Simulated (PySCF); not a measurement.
# C₃H₆O: core binding energies at several levels of theory, part 2 of 4

PySCF 2.14.0. Atoms count from 0. Earlier steps stand in the parts before.

**6. Core holes by ΔSCF: PBE0, X2C**

The job: settings as JSON, then the geometry in Å.

```
{"job": {"kind": "xps", "xc": "PBE0"}, "charge": 0, "multiplicity": 1}
C      1.475442     0.269917     0.469826
C      0.358080     0.492369    -0.223047
C     -0.719634    -0.521146    -0.453952
O     -1.985316    -0.057700    -0.060760
H      2.233156     1.046063     0.606529
H      1.678926    -0.707379     0.921535
H      0.169313     1.481634    -0.659051
H     -0.798252    -0.736226    -1.533333
H     -0.446252    -1.475689     0.040272
H     -1.926467     0.186178     0.869263
```

Level: delta-SCF UKS PBE0, pcX-2 on the ionised atom, pcseg-1 elsewhere, spin-free X2C.

The program printed:

```text
ground state, core basis on atom 0 (C), 117 functions
  cycle   1  E = -192.90178957  |g| = 5.66e-01
  cycle   2  E = -192.85879217  |g| = 7.54e-01
  cycle   3  E = -192.96470446  |g| = 6.90e-02
  cycle   4  E = -192.96563900  |g| = 2.42e-02
  cycle   5  E = -192.96578644  |g| = 3.70e-03
  cycle   6  E = -192.96578946  |g| = 1.65e-03
  cycle   7  E = -192.96579004  |g| = 4.37e-04
  E(ground) = -192.96564108 Eh
hole in C 1s of atom 0
  cycle   1  E = -181.74010547  |g| = 1.51e+00
  cycle   2  E = -181.09953440  |g| = 1.76e+00
  cycle   3  E = -182.21890242  |g| = 4.45e-01
  cycle   4  E = -182.27675450  |g| = 2.62e-01
  cycle   5  E = -182.30198914  |g| = 5.94e-02
  cycle   6  E = -182.30336842  |g| = 1.70e-02
  cycle   7  E = -182.30355761  |g| = 4.38e-03
  cycle   8  E = -182.30360005  |g| = 2.77e-03
  cycle   9  E = -182.30361472  |g| = 1.54e-03
  cycle  10  E = -182.30362269  |g| = 4.60e-04
  E(ion) = -182.30346009 Eh   <S^2> = 0.7788   hole on atom = 1.000   binding energy = 290.133 eV
ground state, core basis on atom 1 (C), 117 functions
  cycle   1  E = -192.96688338  |g| = 5.98e-02
  cycle   2  E = -192.96673935  |g| = 3.03e-02
  cycle   3  E = -192.96672132  |g| = 3.13e-02
  cycle   4  E = -192.96696907  |g| = 1.18e-03
  cycle   5  E = -192.96696957  |g| = 2.40e-04
  E(ground) = -192.96697647 Eh
hole in C 1s of atom 1
  cycle   1  E = -181.73712011  |g| = 1.52e+00
  cycle   2  E = -181.19078921  |g| = 1.75e+00
  cycle   3  E = -182.23055443  |g| = 3.90e-01
  cycle   4  E = -182.28094056  |g| = 1.86e-01
  cycle   5  E = -182.29696663  |g| = 2.83e-02
  cycle   6  E = -182.29738118  |g| = 9.26e-03
  cycle   7  E = -182.29746735  |g| = 5.01e-03
  cycle   8  E = -182.29753070  |g| = 3.52e-03
  cycle   9  E = -182.29756672  |g| = 1.83e-03
  cycle  10  E = -182.29757851  |g| = 6.19e-04
  cycle  11  E = -182.29757862  |g| = 1.16e-04
  E(ion) = -182.29756677 Eh   <S^2> = 0.7900   hole on atom = 1.000   binding energy = 290.329 eV
ground state, core basis on atom 2 (C), 117 functions
  cycle   1  E = -192.96774704  |g| = 6.03e-02
  cycle   2  E = -192.96773498  |g| = 2.24e-02
  cycle   3  E = -192.96776801  |g| = 1.87e-02
  cycle   4  E = -192.96783806  |g| = 2.74e-03
  cycle   5  E = -192.96783961  |g| = 3.31e-04
  E(ground) = -192.96786922 Eh
hole in C 1s of atom 2
  cycle   1  E = -181.69795701  |g| = 1.51e+00
  cycle   2  E = -181.18632980  |g| = 1.73e+00
  cycle   3  E = -182.19184326  |g| = 3.45e-01
  cycle   4  E = -182.22484319  |g| = 1.92e-01
  cycle   5  E = -182.24112858  |g| = 3.43e-02
  cycle   6  E = -182.24162558  |g| = 1.35e-02
  cycle   7  E = -182.24171148  |g| = 3.58e-03
  cycle   8  E = -182.24171973  |g| = 1.82e-03
  cycle   9  E = -182.24172317  |g| = 5.88e-04
  cycle  10  E = -182.24172402  |g| = 1.74e-04
  E(ion) = -182.24182347 Eh   <S^2> = 0.7645   hole on atom = 1.000   binding energy = 291.871 eV
ground state, core basis on atom 3 (O), 117 functions
  cycle   1  E = -192.99510562  |g| = 9.04e-02
  cycle   2  E = -192.99502793  |g| = 3.23e-02
  cycle   3  E = -192.99499099  |g| = 3.59e-02
  cycle   4  E = -192.99521314  |g| = 2.36e-03
  cycle   5  E = -192.99521527  |g| = 4.45e-04
  E(ground) = -192.99492402 Eh
hole in O 1s of atom 3
  cycle   1  E = -172.42022861  |g| = 2.22e+00
  cycle   2  E = -172.09393003  |g| = 2.09e+00
  cycle   3  E = -173.16575205  |g| = 3.78e-01
  cycle   4  E = -173.19784763  |g| = 2.03e-01
  cycle   5  E = -173.21935394  |g| = 5.33e-02
  cycle   6  E = -173.22061209  |g| = 1.76e-02
  cycle   7  E = -173.22076767  |g| = 2.12e-03
  cycle   8  E = -173.22077060  |g| = 9.42e-04
  cycle   9  E = -173.22077146  |g| = 3.61e-04
  E(ion) = -173.22049993 Eh   <S^2> = 0.7585   hole on atom = 1.000   binding energy = 538.089 eV
```

It took 23 s on 1 thread of Arm Neoverse N1, shared host; peak memory 0.45 GiB.

Binding energies by hole, beside the orbital energy of the ground state; the difference holds orbital relaxation and, for a density functional, its self-interaction error:

| hole | stands for | environment | ΔSCF (eV) | −ε (eV) | ⟨S²⟩ | measured (eV) |
| --- | --- | --- | --- | --- | --- | --- |
| C1s on C0 | C0 | terminal =CH2 carbon | 290.13 | 278.5 | 0.779 | – |
| C1s on C1 | C1 | alkene CH | 290.33 | 278.6 | 0.790 | – |
| C1s on C2 | C2 | allylic sp3 CH2 bonded to O | 291.87 | 279.7 | 0.764 | 292.39 |
| O1s on O3 | O3 | alcohol oxygen | 538.09 | 523.1 | 0.759 | 538.75 |

Measured: gas; Abu-samha, Wang, Carroll, Saethre, Boerve, Phys. Chem. Chem. Phys. 2026 (oxygen 1s photoelectron spectroscopy of gaseous alcohols).

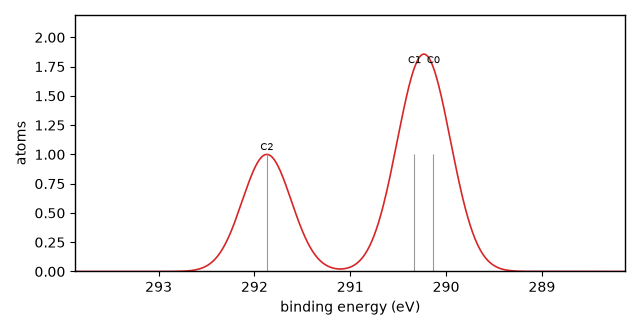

The C1s photoelectron lines, weighted by the number of atoms. Lines are broadened to a width of 0.60 eV (Gaussian).

**7. Core holes by ΔSCF: PBE, X2C**

Settings changed since step 6:

```diff
@@ -1,2 +1,2 @@
-{"job": {"kind": "xps", "xc": "PBE0"}, "charge": 0, "multiplicity": 1}
+{"job": {"kind": "xps", "xc": "PBE"}, "charge": 0, "multiplicity": 1}
 C      1.475442     0.269917     0.469826
```

With the program's defaults for keys left out, this is: delta-SCF UKS PBE, pcX-2 on the ionised atom, pcseg-1 elsewhere, spin-free X2C.

The program printed:

```text
ground state, core basis on atom 0 (C), 117 functions
  cycle   1  E = -192.85213155  |g| = 6.86e-01
  cycle   2  E = -192.65117189  |g| = 1.22e+00
  cycle   3  E = -192.94689676  |g| = 1.52e-01
  cycle   4  E = -192.95179739  |g| = 4.83e-02
  cycle   5  E = -192.95228237  |g| = 1.90e-02
  cycle   6  E = -192.95235399  |g| = 9.98e-03
  cycle   7  E = -192.95238035  |g| = 8.02e-04
  cycle   8  E = -192.95238191  |g| = 2.53e-04
  E(ground) = -192.95215687 Eh
hole in C 1s of atom 0
  cycle   1  E = -181.74130632  |g| = 1.52e+00
  cycle   2  E = -179.40141933  |g| = 2.42e+00
  cycle   3  E = -181.85420267  |g| = 1.03e+00
  cycle   4  E = -182.24621882  |g| = 3.62e-01
  cycle   5  E = -182.28334258  |g| = 2.12e-01
  cycle   6  E = -182.30353659  |g| = 5.73e-02
  cycle   7  E = -182.30530676  |g| = 1.16e-02
  cycle   8  E = -182.30535565  |g| = 5.39e-03
  cycle   9  E = -182.30536866  |g| = 1.48e-03
  cycle  10  E = -182.30537010  |g| = 4.12e-04
  E(ion) = -182.30513414 Eh   <S^2> = 0.7694   hole on atom = 1.000   binding energy = 289.720 eV
ground state, core basis on atom 1 (C), 117 functions
  cycle   1  E = -192.95301411  |g| = 7.43e-02
  cycle   2  E = -192.95240461  |g| = 5.29e-02
  cycle   3  E = -192.95193258  |g| = 6.69e-02
  cycle   4  E = -192.95312363  |g| = 7.06e-03
  cycle   5  E = -192.95313633  |g| = 1.01e-03
  cycle   6  E = -192.95313762  |g| = 2.88e-04
  E(ground) = -192.95313154 Eh
hole in C 1s of atom 1
  cycle   1  E = -181.73794150  |g| = 1.53e+00
  cycle   2  E = -180.23811412  |g| = 2.33e+00
  cycle   3  E = -182.13128244  |g| = 6.42e-01
  cycle   4  E = -182.12119237  |g| = 6.34e-01
  cycle   5  E = -182.28061232  |g| = 1.74e-01
  cycle   6  E = -182.29327224  |g| = 9.49e-02
  cycle   7  E = -182.29779951  |g| = 1.51e-02
  cycle   8  E = -182.29790045  |g| = 5.39e-03
  cycle   9  E = -182.29791799  |g| = 1.65e-03
  cycle  10  E = -182.29792299  |g| = 7.16e-04
  cycle  11  E = -182.29792378  |g| = 2.15e-04
  E(ion) = -182.29789026 Eh   <S^2> = 0.7742   hole on atom = 1.000   binding energy = 289.944 eV
ground state, core basis on atom 2 (C), 117 functions
  cycle   1  E = -192.95389808  |g| = 7.47e-02
  cycle   2  E = -192.95371966  |g| = 3.81e-02
  cycle   3  E = -192.95366874  |g| = 4.15e-02
  cycle   4  E = -192.95399691  |g| = 8.18e-03
  cycle   5  E = -192.95401266  |g| = 1.61e-03
  cycle   6  E = -192.95401368  |g| = 5.98e-04
  cycle   7  E = -192.95401512  |g| = 2.81e-05
  E(ground) = -192.95403559 Eh
hole in C 1s of atom 2
  cycle   1  E = -181.69876164  |g| = 1.52e+00
  cycle   2  E = -180.40703894  |g| = 2.24e+00
  cycle   3  E = -182.12931329  |g| = 4.92e-01
  cycle   4  E = -182.14765465  |g| = 4.16e-01
  cycle   5  E = -182.23908730  |g| = 9.75e-02
  cycle   6  E = -182.24322228  |g| = 3.68e-02
  cycle   7  E = -182.24376968  |g| = 9.93e-03
  cycle   8  E = -182.24380733  |g| = 3.24e-03
  cycle   9  E = -182.24381286  |g| = 4.62e-04
  E(ion) = -182.24392879 Eh   <S^2> = 0.7614   hole on atom = 1.000   binding energy = 291.437 eV
ground state, core basis on atom 3 (O), 117 functions
  cycle   1  E = -192.98155889  |g| = 1.13e-01
  cycle   2  E = -192.98125557  |g| = 4.87e-02
  cycle   3  E = -192.98080588  |g| = 7.05e-02
  cycle   4  E = -192.98167507  |g| = 5.35e-03
  cycle   5  E = -192.98168199  |g| = 1.64e-03
  cycle   6  E = -192.98168192  |g| = 6.29e-04
  cycle   7  E = -192.98168208  |g| = 7.58e-05
  E(ground) = -192.98127444 Eh
hole in O 1s of atom 3
  cycle   1  E = -172.41530798  |g| = 2.24e+00
  cycle   2  E = -171.02998276  |g| = 2.66e+00
  cycle   3  E = -172.97160405  |g| = 7.09e-01
  cycle   4  E = -173.07494724  |g| = 4.90e-01
  cycle   5  E = -173.19148793  |g| = 2.20e-01
  cycle   6  E = -173.21433511  |g| = 7.70e-02
  cycle   7  E = -173.21731617  |g| = 1.15e-02
  cycle   8  E = -173.21736226  |g| = 4.37e-03
  cycle   9  E = -173.21737220  |g| = 6.35e-04
  cycle  10  E = -173.21737271  |g| = 1.40e-04
  E(ion) = -173.21699571 Eh   <S^2> = 0.7569   hole on atom = 1.000   binding energy = 537.813 eV
```

It took 16 s on 1 thread of Arm Neoverse N1, shared host; peak memory 0.45 GiB.

Binding energies by hole, beside the orbital energy of the ground state; the difference holds orbital relaxation and, for a density functional, its self-interaction error:

| hole | stands for | environment | ΔSCF (eV) | −ε (eV) | ⟨S²⟩ | measured (eV) |
| --- | --- | --- | --- | --- | --- | --- |
| C1s on C0 | C0 | terminal =CH2 carbon | 289.72 | 269.2 | 0.769 | – |
| C1s on C1 | C1 | alkene CH | 289.94 | 269.3 | 0.774 | – |
| C1s on C2 | C2 | allylic sp3 CH2 bonded to O | 291.44 | 270.4 | 0.761 | 292.39 |
| O1s on O3 | O3 | alcohol oxygen | 537.81 | 510.6 | 0.757 | 538.75 |

Measured: gas; Abu-samha, Wang, Carroll, Saethre, Boerve, Phys. Chem. Chem. Phys. 2026 (oxygen 1s photoelectron spectroscopy of gaseous alcohols).

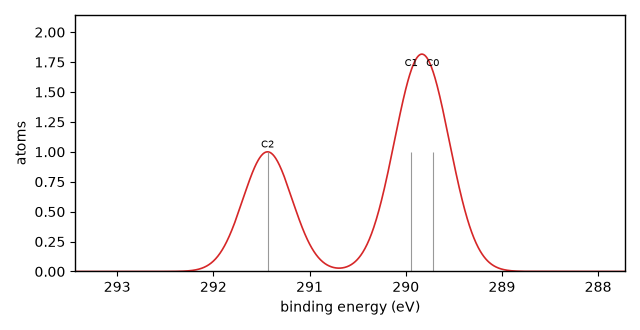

The C1s photoelectron lines, weighted by the number of atoms. Lines are broadened to a width of 0.60 eV (Gaussian).

**8. X-ray photoelectron lines: TPSS, X2C**

Settings changed since step 7:

```diff
@@ -1,2 +1,2 @@
-{"job": {"kind": "xps", "xc": "PBE"}, "charge": 0, "multiplicity": 1}
+{"job": {"kind": "xps", "xc": "TPSS"}, "charge": 0, "multiplicity": 1}
 C      1.475442     0.269917     0.469826
```

With the program's defaults for keys left out, this is: delta-SCF UKS TPSS, pcX-2 on the ionised atom, pcseg-1 elsewhere, spin-free X2C.

The program printed:

```text
ground state, core basis on atom 0 (C), 117 functions
  cycle   1  E = -193.12948372  |g| = 6.74e-01
  cycle   2  E = -192.96833092  |g| = 1.13e+00
  cycle   3  E = -193.21855350  |g| = 1.40e-01
  cycle   4  E = -193.22275319  |g| = 4.28e-02
  cycle   5  E = -193.22316050  |g| = 1.53e-02
  cycle   6  E = -193.22320516  |g| = 8.61e-03
  cycle   7  E = -193.22322578  |g| = 7.06e-04
  cycle   8  E = -193.22322537  |g| = 2.60e-04
  E(ground) = -193.22308904 Eh
hole in C 1s of atom 0
  cycle   1  E = -181.97878866  |g| = 1.52e+00
  cycle   2  E = -179.81115988  |g| = 2.36e+00
  cycle   3  E = -182.12901078  |g| = 9.91e-01
  cycle   4  E = -182.49592621  |g| = 3.38e-01
  cycle   5  E = -182.52984473  |g| = 1.92e-01
  cycle   6  E = -182.54662789  |g| = 4.76e-02
  cycle   7  E = -182.54784583  |g| = 1.02e-02
  cycle   8  E = -182.54789049  |g| = 5.07e-03
  cycle   9  E = -182.54790521  |g| = 1.68e-03
  cycle  10  E = -182.54790946  |g| = 5.88e-04
  cycle  11  E = -182.54791013  |g| = 1.42e-04
  E(ion) = -182.54772903 Eh   <S^2> = 0.7737   hole on atom = 1.000   binding energy = 290.491 eV
ground state, core basis on atom 1 (C), 117 functions
  cycle   1  E = -193.22393572  |g| = 4.34e-01
  cycle   2  E = -193.22345229  |g| = 4.91e-02
  cycle   3  E = -193.22037717  |g| = 1.17e-01
  cycle   4  E = -193.22405050  |g| = 5.75e-03
  cycle   5  E = -193.22405990  |g| = 8.64e-04
  cycle   6  E = -193.22405968  |g| = 3.20e-04
  E(ground) = -193.22411366 Eh
hole in C 1s of atom 1
  cycle   1  E = -181.97811708  |g| = 1.53e+00
  cycle   2  E = -180.88812539  |g| = 2.13e+00
  cycle   3  E = -182.43575445  |g| = 5.11e-01
  cycle   4  E = -182.49360046  |g| = 3.57e-01
  cycle   5  E = -182.54101708  |g| = 7.98e-02
  cycle   6  E = -182.54295272  |g| = 3.92e-02
  cycle   7  E = -182.54380754  |g| = 7.03e-03
  cycle   8  E = -182.54384560  |g| = 3.58e-03
  cycle   9  E = -182.54386230  |g| = 1.45e-03
  cycle  10  E = -182.54386822  |g| = 4.57e-04
  E(ion) = -182.54387727 Eh   <S^2> = 0.7794   hole on atom = 1.000   binding energy = 290.624 eV
ground state, core basis on atom 2 (C), 117 functions
  cycle   1  E = -193.22466748  |g| = 4.31e-01
  cycle   2  E = -193.22455391  |g| = 3.52e-02
  cycle   3  E = -193.22411930  |g| = 5.77e-02
  cycle   4  E = -193.22477449  |g| = 6.69e-03
  cycle   5  E = -193.22478445  |g| = 1.11e-03
  cycle   6  E = -193.22478324  |g| = 5.16e-04
  cycle   7  E = -193.22478439  |g| = 2.86e-05
  E(ground) = -193.22486272 Eh
hole in C 1s of atom 2
  cycle   1  E = -181.93429990  |g| = 1.52e+00
  cycle   2  E = -180.81080760  |g| = 2.16e+00
  cycle   3  E = -182.38880845  |g| = 4.56e-01
  cycle   4  E = -182.41280674  |g| = 3.64e-01
  cycle   5  E = -182.48181971  |g| = 8.60e-02
  cycle   6  E = -182.48512165  |g| = 3.20e-02
  cycle   7  E = -182.48554401  |g| = 9.07e-03
  cycle   8  E = -182.48557750  |g| = 2.82e-03
  cycle   9  E = -182.48558309  |g| = 7.22e-04
  cycle  10  E = -182.48558387  |g| = 2.76e-04
  E(ion) = -182.48573173 Eh   <S^2> = 0.7631   hole on atom = 1.000   binding energy = 292.227 eV
ground state, core basis on atom 3 (O), 117 functions
  cycle   1  E = -193.25192911  |g| = 7.03e-01
  cycle   2  E = -193.25163656  |g| = 5.18e-02
  cycle   3  E = -193.25034483  |g| = 1.00e-01
  cycle   4  E = -193.25207174  |g| = 3.67e-03
  cycle   5  E = -193.25207588  |g| = 1.32e-03
  cycle   6  E = -193.25207490  |g| = 5.27e-04
  cycle   7  E = -193.25207519  |g| = 6.90e-05
  E(ground) = -193.25168626 Eh
hole in O 1s of atom 3
  cycle   1  E = -172.65527383  |g| = 2.24e+00
  cycle   2  E = -171.51962893  |g| = 2.55e+00
  cycle   3  E = -173.26231531  |g| = 6.40e-01
  cycle   4  E = -173.34463426  |g| = 4.33e-01
  cycle   5  E = -173.44002442  |g| = 1.82e-01
  cycle   6  E = -173.45605507  |g| = 6.01e-02
  cycle   7  E = -173.45787364  |g| = 8.20e-03
  cycle   8  E = -173.45789751  |g| = 3.18e-03
  cycle   9  E = -173.45790271  |g| = 4.57e-04
  E(ion) = -173.45748521 Eh   <S^2> = 0.7572   hole on atom = 1.000   binding energy = 538.628 eV
```

Run time: 27 s. Hardware: 1 thread of Arm Neoverse N1, shared host; peak memory 0.45 GiB.

Binding energies by hole, beside the orbital energy of the ground state; the difference holds orbital relaxation and, for a density functional, its self-interaction error:

| hole | stands for | environment | ΔSCF (eV) | −ε (eV) | ⟨S²⟩ | measured (eV) |
| --- | --- | --- | --- | --- | --- | --- |
| C1s on C0 | C0 | terminal =CH2 carbon | 290.49 | 272.0 | 0.774 | – |
| C1s on C1 | C1 | alkene CH | 290.62 | 272.0 | 0.779 | – |
| C1s on C2 | C2 | allylic sp3 CH2 bonded to O | 292.23 | 273.2 | 0.763 | 292.39 |
| O1s on O3 | O3 | alcohol oxygen | 538.63 | 514.2 | 0.757 | 538.75 |

Measured: gas; Abu-samha, Wang, Carroll, Saethre, Boerve, Phys. Chem. Chem. Phys. 2026 (oxygen 1s photoelectron spectroscopy of gaseous alcohols).

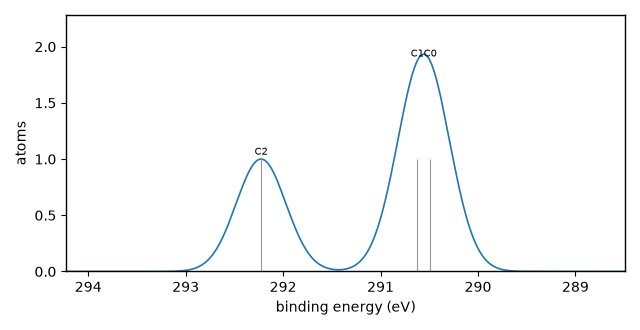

The C1s photoelectron lines, weighted by the number of atoms. Lines are broadened to a width of 0.60 eV (Gaussian).

**9. X-ray photoelectron lines: HF, X2C**

Settings changed since step 8:

```diff
@@ -1,2 +1,2 @@
-{"job": {"kind": "xps", "xc": "TPSS"}, "charge": 0, "multiplicity": 1}
+{"job": {"kind": "xps", "xc": "HF"}, "charge": 0, "multiplicity": 1}
 C      1.475442     0.269917     0.469826
```

With the program's defaults for keys left out, this is: delta-SCF UKS HF, pcX-2 on the ionised atom, pcseg-1 elsewhere, spin-free X2C.

The program printed:

```text
ground state, core basis on atom 0 (C), 117 functions
  cycle   1  E = -191.91821760  |g| = 5.19e-01
  cycle   2  E = -191.97551225  |g| = 2.63e-01
  cycle   3  E = -191.98889690  |g| = 6.01e-02
  cycle   4  E = -191.98994597  |g| = 1.05e-02
  cycle   5  E = -191.98998176  |g| = 2.54e-03
  cycle   6  E = -191.98998436  |g| = 6.62e-04
  cycle   7  E = -191.98998464  |g| = 1.79e-04
  E(ground) = -191.98998464 Eh
hole in C 1s of atom 0
  cycle   1  E = -180.74785279  |g| = 1.49e+00
  cycle   2  E = -181.07536778  |g| = 8.45e-01
  cycle   3  E = -181.30848386  |g| = 1.20e-01
  cycle   4  E = -181.31580743  |g| = 3.58e-02
  cycle   5  E = -181.31698976  |g| = 2.11e-02
  cycle   6  E = -181.31829818  |g| = 1.35e-02
  cycle   7  E = -181.31914556  |g| = 9.93e-03
  cycle   8  E = -181.31967204  |g| = 6.85e-03
  cycle   9  E = -181.32001120  |g| = 2.80e-03
  cycle  10  E = -181.32005980  |g| = 8.44e-04
  cycle  11  E = -181.32006177  |g| = 3.36e-04
  E(ion) = -181.32006177 Eh   <S^2> = 0.8976   hole on atom = 1.000   binding energy = 290.343 eV
ground state, core basis on atom 1 (C), 117 functions
  cycle   1  E = -191.99228314  |g| = 2.74e-02
  cycle   2  E = -191.99236551  |g| = 5.62e-03
  cycle   3  E = -191.99237219  |g| = 3.22e-03
  cycle   4  E = -191.99237460  |g| = 3.40e-04
  E(ground) = -191.99237460 Eh
hole in C 1s of atom 1
  cycle   1  E = -180.74812819  |g| = 1.50e+00
  cycle   2  E = -181.04864702  |g| = 8.85e-01
  cycle   3  E = -181.30554919  |g| = 1.34e-01
  cycle   4  E = -181.31423866  |g| = 3.85e-02
  cycle   5  E = -181.31555521  |g| = 2.29e-02
  cycle   6  E = -181.31699298  |g| = 1.74e-02
  cycle   7  E = -181.31814026  |g| = 1.43e-02
  cycle   8  E = -181.31947230  |g| = 1.14e-02
  cycle   9  E = -181.32065958  |g| = 5.02e-03
  cycle  10  E = -181.32083818  |g| = 1.58e-03
  cycle  11  E = -181.32084304  |g| = 5.97e-04
  cycle  12  E = -181.32084424  |g| = 2.82e-04
  E(ion) = -181.32084424 Eh   <S^2> = 0.9961   hole on atom = 1.000   binding energy = 290.387 eV
ground state, core basis on atom 2 (C), 117 functions
  cycle   1  E = -191.99306818  |g| = 3.06e-02
  cycle   2  E = -191.99319093  |g| = 5.82e-03
  cycle   3  E = -191.99319964  |g| = 2.34e-03
  cycle   4  E = -191.99320108  |g| = 4.53e-04
  E(ground) = -191.99320108 Eh
hole in C 1s of atom 2
  cycle   1  E = -180.70497551  |g| = 1.49e+00
  cycle   2  E = -181.03802331  |g| = 7.98e-01
  cycle   3  E = -181.24157173  |g| = 1.32e-01
  cycle   4  E = -181.24867188  |g| = 3.81e-02
  cycle   5  E = -181.24954162  |g| = 1.84e-02
  cycle   6  E = -181.25012486  |g| = 1.13e-02
  cycle   7  E = -181.25049045  |g| = 5.14e-03
  cycle   8  E = -181.25057234  |g| = 2.78e-03
  cycle   9  E = -181.25059992  |g| = 2.22e-03
  cycle  10  E = -181.25062224  |g| = 2.07e-03
  cycle  11  E = -181.25064941  |g| = 1.96e-03
  cycle  12  E = -181.25068596  |g| = 1.85e-03
  cycle  13  E = -181.25077106  |g| = 1.57e-03
  cycle  14  E = -181.25088701  |g| = 8.34e-04
  cycle  15  E = -181.25088695  |g| = 3.97e-04
  E(ion) = -181.25088695 Eh   <S^2> = 0.8363   hole on atom = 1.000   binding energy = 292.313 eV
ground state, core basis on atom 3 (O), 117 functions
  cycle   1  E = -192.02072735  |g| = 3.50e-02
  cycle   2  E = -192.02082623  |g| = 7.34e-03
  cycle   3  E = -192.02083444  |g| = 3.97e-03
  cycle   4  E = -192.02083732  |g| = 4.64e-04
  E(ground) = -192.02083732 Eh
hole in O 1s of atom 3
  cycle   1  E = -171.44630320  |g| = 2.19e+00
  cycle   2  E = -171.96579510  |g| = 1.14e+00
  cycle   3  E = -172.24150718  |g| = 1.06e-01
  cycle   4  E = -172.24496124  |g| = 2.19e-02
  cycle   5  E = -172.24539709  |g| = 1.17e-02
  cycle   6  E = -172.24556485  |g| = 4.37e-03
  cycle   7  E = -172.24559322  |g| = 1.68e-03
  cycle   8  E = -172.24559896  |g| = 1.03e-03
  cycle   9  E = -172.24560156  |g| = 8.08e-04
  cycle  10  E = -172.24560444  |g| = 7.63e-04
  cycle  11  E = -172.24560863  |g| = 7.19e-04
  cycle  12  E = -172.24562229  |g| = 5.59e-04
  cycle  13  E = -172.24563827  |g| = 2.31e-04
  E(ion) = -172.24563827 Eh   <S^2> = 0.7757   hole on atom = 1.000   binding energy = 538.111 eV
```

Run time: 12 s. Hardware: 1 thread of Arm Neoverse N1, shared host; peak memory 0.45 GiB.

The holes in one table. −ε is the ground-state orbital energy:

| hole | stands for | environment | ΔSCF (eV) | −ε (eV) | ⟨S²⟩ | measured (eV) |
| --- | --- | --- | --- | --- | --- | --- |
| C1s on C0 | C0 | terminal =CH2 carbon | 290.34 (doubtful) | 305.9 | 0.898 | – |
| C1s on C1 | C1 | alkene CH | 290.39 (doubtful) | 306.0 | 0.996 | – |
| C1s on C2 | C2 | allylic sp3 CH2 bonded to O | 292.31 | 307.2 | 0.836 | 292.39 |
| O1s on O3 | O3 | alcohol oxygen | 538.11 | 559.9 | 0.776 | 538.75 |

Measured: gas; Abu-samha, Wang, Carroll, Saethre, Boerve, Phys. Chem. Chem. Phys. 2026 (oxygen 1s photoelectron spectroscopy of gaseous alcohols).

Doubtful: the ion did not converge, its hole moved, or its ⟨S²⟩ is well above 0.75.

(Part 2 of 4 ends here.)
